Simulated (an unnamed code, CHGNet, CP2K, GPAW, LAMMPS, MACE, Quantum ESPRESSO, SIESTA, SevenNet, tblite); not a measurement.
## CP2K runs on glassy 55SiO2-25B2O3-10CaO-10K2O (mol %) (68 atoms)

How do the settings of CP2K change the result for glassy 55SiO2-25B2O3-10CaO-10K2O (mol %) (68 atoms)? A plane-wave run serves as the yardstick.

Method: the method is named at each step, in CP2K 2026.2.

## 1. The structure

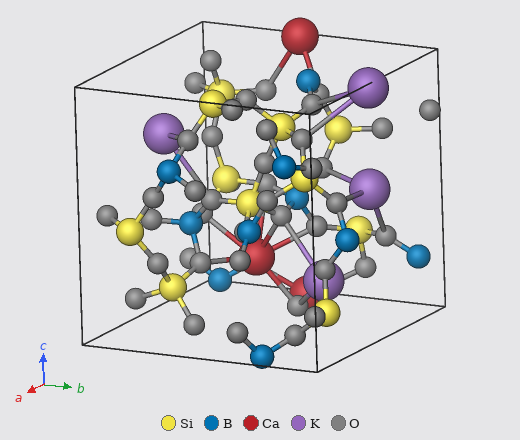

Start, viewed slightly off an axis; silicon yellow, boron blue, calcium red, potassium purple, oxygen grey. Bonds to atoms that aren't drawn are left out. Some periodic images of atoms are drawn too.

The cell holds 68 atoms: 11 Si, 10 B, 2 Ca, 4 K and 41 O. Its edges and angles: a = 9.642 Å, b = 9.642 Å, c = 9.642 Å, α = 90.0°, β = 90.0°, γ = 90.0°. 68 atoms (11 Si, 10 B, 2 Ca, 4 K, 41 O) placed at random at 2.27 g/cm³, melted at 3000 K for 20 ps at fixed volume with the Buckingham and Coulomb pair potential of Guillot and Sator (Geochim. Cosmochim. Acta 71, 1249 (2007)) with the boron terms of Wang et al. (J. Non-Cryst. Solids 498, 294 (2018)). Quenched from 3000 K to 300 K at 20 K/ps and fixed volume, held 10 ps at zero pressure, then minimised at fixed cell.

The yardstick, on the same geometry:

| Property | Result |
| --- | --- |
| method | Kohn-Sham DFT, PBE, PAW, plane waves (unnamed code); cutoff 420 eV, Γ point, fermi-dirac smearing of 0.05 eV; PAW set soft_2 |
| r.m.s. force component | 0.9646 eV/Å |
| longest force | 3.193 eV/Å |
| pressure | -0.7541 GPa |
| gap (highest filled to lowest empty level) | 1.893 eV |
| SCF cycles | 9 |
| time | 8.9 s on 4 threads of Arm Neoverse V1, shared host |
| CPU time | 34 s |

## 2. PBE, SZV-MOLOPT-SR, 600/50 Ry, OT DIIS

Method: Kohn-Sham DFT, PBE, GTH-PBE pseudopotentials, Gaussian and plane waves, SZV-MOLOPT-SR-GTH, orbital transformation.

Input file input.inp:

```
&GLOBAL
  PROJECT cell
  RUN_TYPE ENERGY_FORCE
  PRINT_LEVEL LOW
&END GLOBAL
&FORCE_EVAL
  METHOD QS
  STRESS_TENSOR ANALYTICAL
  &DFT
    BASIS_SET_FILE_NAME BASIS_MOLOPT
    POTENTIAL_FILE_NAME GTH_POTENTIALS
    &MGRID
      CUTOFF 600
      REL_CUTOFF 50
      NGRIDS 5
    &END MGRID
    &QS
      EPS_DEFAULT 1.0E-12
    &END QS
    &SCF
      SCF_GUESS ATOMIC
      EPS_SCF 1.0E-06
      MAX_SCF 30
      &OT
        MINIMIZER DIIS
        PRECONDITIONER FULL_ALL
        ENERGY_GAP 0.001
      &END OT
      &OUTER_SCF
        EPS_SCF 1.0E-06
        MAX_SCF 8
      &END OUTER_SCF
      &PRINT
        &RESTART OFF
        &END RESTART
      &END PRINT
    &END SCF
    &XC
      &XC_FUNCTIONAL PBE
      &END XC_FUNCTIONAL
    &END XC
    &PRINT
      &MULLIKEN ON
      &END MULLIKEN
      &HIRSHFELD ON
        SHAPE_FUNCTION DENSITY
      &END HIRSHFELD
      &MO_CUBES
        NHOMO 1
        NLUMO 4
        WRITE_CUBE F
      &END MO_CUBES
    &END PRINT
  &END DFT
  &SUBSYS
    &CELL
      A 9.64176 0.00000 0.00000
      B 0.00000 9.64176 0.00000
      C 0.00000 0.00000 9.64176
    &END CELL
    &COORD
      SCALED
      Si 0.54177 0.47983 0.48466
      Si 0.72937 0.82080 0.66484
      Si 0.14565 0.15053 0.77447
      Si 0.08327 0.61277 0.66697
      Si 0.75244 0.45135 0.92074
      Si 0.22678 0.20587 0.46864
      Si 0.71684 0.23636 0.17722
      Si 0.91051 0.16833 0.43441
      Si 0.78392 0.92640 0.16840
      Si 0.53026 0.61723 0.79186
      Si 0.05232 0.66869 0.27656
      B 0.18669 0.14435 0.06157
      B 0.24930 0.51879 0.43442
      B 0.68562 0.97109 0.42987
      B 0.98521 0.87671 0.77886
      B 0.08691 0.94005 0.21066
      B 0.90325 0.71253 0.00603
      B 0.51064 0.20727 0.37027
      B 0.92656 0.35091 0.69103
      B 0.80033 0.61542 0.45389
      B 0.26799 0.59258 0.90004
      Ca 0.04469 0.43897 0.00034
      Ca 0.33410 0.38434 0.21359
      K 0.46356 0.95658 0.96174
      K 0.45669 0.73743 0.18926
      K 0.32891 0.87487 0.52593
      K 0.60437 0.15501 0.73542
      O 0.03740 0.77446 0.67759
      O 0.59345 0.08516 0.39284
      O 0.76085 0.34688 0.05474
      O 0.80687 0.36969 0.78387
      O 0.89479 0.26349 0.57270
      O 0.20593 0.60504 0.54945
      O 0.07865 0.14179 0.41600
      O 0.17249 0.55641 0.30920
      O 0.23066 0.15748 0.92396
      O 0.62444 0.75573 0.78159
      O 0.24133 0.15956 0.63307
      O 0.97404 0.48676 0.64247
      O 0.53348 0.31168 0.47802
      O 0.59425 0.50571 0.90110
      O 0.36115 0.17413 0.36767
      O 0.15232 0.57085 0.81778
      O 0.22171 0.37376 0.46609
      O 0.40055 0.53301 0.40512
      O 0.78718 0.79156 0.06721
      O 0.37826 0.66703 0.84452
      O 0.99679 0.66210 0.11699
      O 0.52733 0.53965 0.64233
      O 0.98046 0.80515 0.91448
      O 0.28180 0.52562 0.02540
      O 0.12390 0.82383 0.28805
      O 0.14164 0.26153 0.13047
      O 0.84256 0.91517 0.74145
      O 0.85136 0.58746 0.93596
      O 0.82471 0.02514 0.45996
[... 8 atom lines left out ...]
      O 0.70023 0.87917 0.30866
      O 0.91740 0.63825 0.37313
      O 0.94560 0.96642 0.19786
      O 0.55837 0.26961 0.23541
    &END COORD
    &KIND Si
      BASIS_SET SZV-MOLOPT-SR-GTH-q4
      POTENTIAL GTH-PBE-q4
    &END KIND
    &KIND B
      BASIS_SET SZV-MOLOPT-SR-GTH-q3
      POTENTIAL GTH-PBE-q3
    &END KIND
    &KIND Ca
      BASIS_SET SZV-MOLOPT-SR-GTH-q10
      POTENTIAL GTH-PBE-q10
    &END KIND
    &KIND K
      BASIS_SET SZV-MOLOPT-SR-GTH-q9
      POTENTIAL GTH-PBE-q9
    &END KIND
    &KIND O
      BASIS_SET SZV-MOLOPT-SR-GTH-q6
      POTENTIAL GTH-PBE-q6
    &END KIND
  &END SUBSYS
  &PRINT
    &FORCES ON
    &END FORCES
    &STRESS_TENSOR ON
    &END STRESS_TENSOR
  &END PRINT
&END FORCE_EVAL
```

The run is started by

```
$ OMP_NUM_THREADS=2 cp2k.psmp -i input.inp > output.txt
```

Numbers of over 12 decimals in the logs are rounded to 6 here.

The program printed:

```text
CP2K| version string:                                       CP2K version 2026.2
 CP2K| Input file name                                                 input.inp
 GLOBAL| Basis set file name                                        BASIS_MOLOPT
 GLOBAL| Potential file name                                      GTH_POTENTIALS
 GLOBAL| Run type                                                   ENERGY_FORCE
 GLOBAL| Total number of message passing processes                             1
 GLOBAL| Number of threads for this process                                    2
 TOTAL NUMBERS AND MAXIMUM NUMBERS
  Total number of            - Atomic kinds:                                   5
                             - Atoms:                                         68
                             - Shell sets:                                    68
                             - Shells:                                       142
                             - Primitive Cartesian functions:                325
                             - Cartesian basis functions:                    278
                             - Spherical basis functions:                    278
  Maximum angular momentum of- Orbital basis functions:                        1
                             - Local part of the GTH pseudopotential:          2
                             - Non-local part of the GTH pseudopotential:      3
 SCF PARAMETERS         Density guess:                                    ATOMIC
                        max_scf:                                              30
                        eps_scf:                                        1.00E-06
                        Outer loop SCF in use
                        eps_scf                                         1.00E-06
                        max_scf                                                8
 Extrapolation method: initial_guess
 Number of electrons:                                                        376
[... lines left out ...]
  Step     Update method      Convergence         Total energy    Change
[... lines left out ...]
  Total energy:                                              -914.473976
[... lines left out ...]
                                         using   7 DIIS vectors
                                         safer DIIS on
  Preconditioner : FULL_ALL            : diagonalization, state selective
  Precond_solver : DEFAULT
  stepsize       :    0.15000000                  energy_gap     :    0.00100000
  eps_taylor     :   0.10000E-15                  max_taylor     :             4
  ----------------------------------- OT ---------------------------------------
  Step     Update method      Convergence         Total energy    Change
[...]
7 OT DIIS     0.15E+00     0.00000137      -914.4840471871 -3.43E-08
     8 OT DIIS     0.15E+00     0.00000031      -914.4840471919 -4.81E-09
  *** SCF run converged in     8 steps ***
  Electronic density on regular grids:       -376.0000000001       -0.0000000001
  Core density on regular grids:              375.9999999998       -0.0000000002
  Total charge density on r-space grids:       -0.0000000003
  Total charge density g-space grids:          -0.0000000003
  Overlap energy of the core charge distribution:               7.02813e-06
  Self energy of the core charge distribution:              -2249.167574
  Core Hamiltonian energy:                                    650.419875
  Hartree energy:                                             886.480001
  Exchange-correlation energy:                               -202.216356
  Total energy:                                              -914.484047
  outer SCF iter =    2 RMS gradient =   0.31E-06 energy =       -914.4840471919
  outer SCF loop converged in   2 iterations or   38 steps
 !-----------------------------------------------------------------------------!
                     Mulliken Population Analysis
 #  Atom  Element  Kind  Atomic population                           Net charge
       1     Si       1          2.377657                              1.622343
       2     Si       1          2.363622                              1.636378
       3     Si       1          2.425659                              1.574341
[...]
67     O        5          6.707858                             -0.707858
      68     O        5          6.790340                             -0.790340
 # Total charge                            376.000000                 -0.000000
 !-----------------------------------------------------------------------------!
 !-----------------------------------------------------------------------------!
                           Hirshfeld Charges
  #Atom  Element  Kind  Ref Charge     Population                    Net charge
      1       Si     1       4.000          3.301                         0.699
      2       Si     1       4.000          3.333                         0.667
      3       Si     1       4.000          3.314                         0.686
[...]
67       O      5       6.000          6.291                        -0.291
     68       O      5       6.000          6.338                        -0.338
  Total Charge                                                           -0.000
 !-----------------------------------------------------------------------------!
  Eigenvalues of the occupied subspace spin            1
      -1.47818174     -1.46151632     -1.07466589     -1.04808744
      -1.01638911     -0.99444023     -0.75909389     -0.75453158
      -0.75392684     -0.74266306     -0.73662358     -0.73490266
[...]
0.18121826      0.18719253      0.21118907      0.22400482
 Fermi Energy [eV] :    6.095481
  Using OT eigensolver for additional unoccupied orbitals spin            1
  Lowest Eigenvalues of the unoccupied subspace spin            1
 OT| Eigensolver reached convergence in 113 iterations
       0.24723203      0.31647071      0.34255674      0.35699888
 HOMO - LUMO gap [eV] :    0.632045
 ENERGY| Total FORCE_EVAL ( QS ) energy [hartree]           -914.484047
 FORCES| Atomic forces [hartree/bohr]
 FORCES|   Atom     x               y               z               |f|
 FORCES|      1  4.83430901E-03 -7.50466934E-03  3.04296106E-02   3.17120136E-02
 FORCES|      2  3.85125554E-02 -1.02111329E-03 -1.53295418E-02   4.14638933E-02
 FORCES|      3 -5.14666070E-02 -2.35958447E-02 -1.74157428E-02   5.92358305E-02
[...]
FORCES|     67  3.98603947E-02  2.12821107E-02  5.40750970E-03   4.55084659E-02
 FORCES|     68 -5.02760983E-02  4.23622465E-02 -3.98361239E-02   7.68710788E-02
 FORCES| Sum     6.59195626E-03  9.73678556E-03  1.64790998E-02
 FORCES| Total atomic force                                       2.02440018E-02
 STRESS| Analytical stress tensor [bar]
 STRESS|                        x                   y                   z
 STRESS|      x        1.86992514593E+05   3.11064619862E+02   6.86252381962E+03
 STRESS|      y        3.11064619862E+02   1.91211424378E+05  -5.85475356580E+03
 STRESS|      z        6.86252381962E+03  -5.85475356580E+03   1.97766686315E+05
 STRESS| 1/3 Trace                                             1.91990208429E+05
```

Banners, paths, timers and routine set-up lines are dropped from the logs unmarked, and long logs keep their key lines alone; longer cuts are marked.

Against the reference:

```
r.m.s. force component                           : 1.372 eV/Å
r.m.s. difference of force components            : 788.8 meV/Å
longest difference of force vectors              : 2538 meV/Å
force difference over r.m.s. force               : 81.77 %
slope of forces against the reference's          : 1.178
correlation of force components                  : 0.8278
gap (highest filled to lowest empty level) : 0.632 eV
gap difference                                   : -1.261 eV
pressure                                         : 19.2 GPa
pressure difference                              : 19.95 GPa
```

This is a coarse setting, run to see what it loses.

Length of the force difference by element (eV/Å):

```
element  atoms  mean  most
      B     10  0.74  0.97
     Ca      2  0.74  1.00
      K      4  0.14  0.23
      O     41   1.6   2.5
     Si     11  0.75   1.2
```

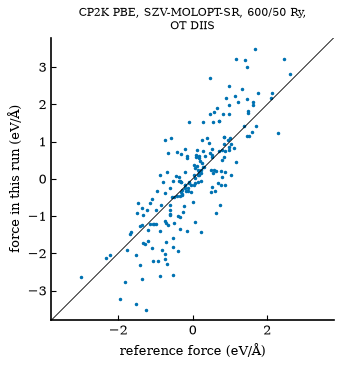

Force components against those of the reference; the line marks equality.

Local excerpt of 9 atoms (numbers count through the whole input) about Ca23, picked at random; x, y, z are measured from there.

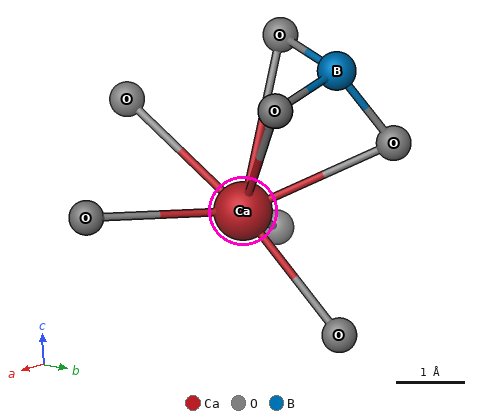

The atoms of the table, within 2.7 Å (arrows a, b, c point along x, y, z); some may hide others; the central atom is ringed.

```
atom      x      y      z  distance (Å)  bonds  Hirshfeld charge (e)     Fx     Fy  Fz (eV/Å)
Ca23   0.00   0.00   0.00          0.00      7                  0.76   0.19  -0.40      -1.18
 O51  -0.50   1.36  -1.81          2.32      4                 -0.42   0.19  -0.11       1.03
 O53  -1.86  -1.18  -0.80          2.34      3                 -0.42   0.45   0.68       0.11
 O45   0.64   1.43   1.85          2.42      4                 -0.34   0.16   2.06      -3.36
 O68   2.16  -1.11   0.21          2.44      3                 -0.34  -2.59   2.18      -2.05
 O35  -1.56   1.66   0.92          2.46      3                 -0.31   1.54  -1.39      -2.20
 O42   0.26  -2.03   1.49          2.53      3                 -0.33  -0.66  -1.40      -1.93
 B13  -0.82   1.30   2.13          2.62      4                  0.24  -1.25  -0.08       3.22
 O44  -1.08  -0.10   2.43          2.67      3                 -0.34  -0.12   0.67      -0.49
```

Forces lie 82 % from the reference's.

The forces add up to 1.0 eV/Å instead of zero, usually a sign of too coarse a grid.

(Part 1 of 2 ends here.)

[Also dropped from logs without a mark: logging warnings of Python, and SIESTA's first energy breakdown and zero terms.]

[Logs are printed without paths, hosts, clocks, repeated set-up lines and the standing remarks that a program may print on its own settings, such as how far it seeks lower states.]

[Hosts, paths, dates, database ids (printed as entryN), source tags and the programs' standing remarks are cut or masked in the printed files.]

[This study's Quantum ESPRESSO runs used version 7.5.]
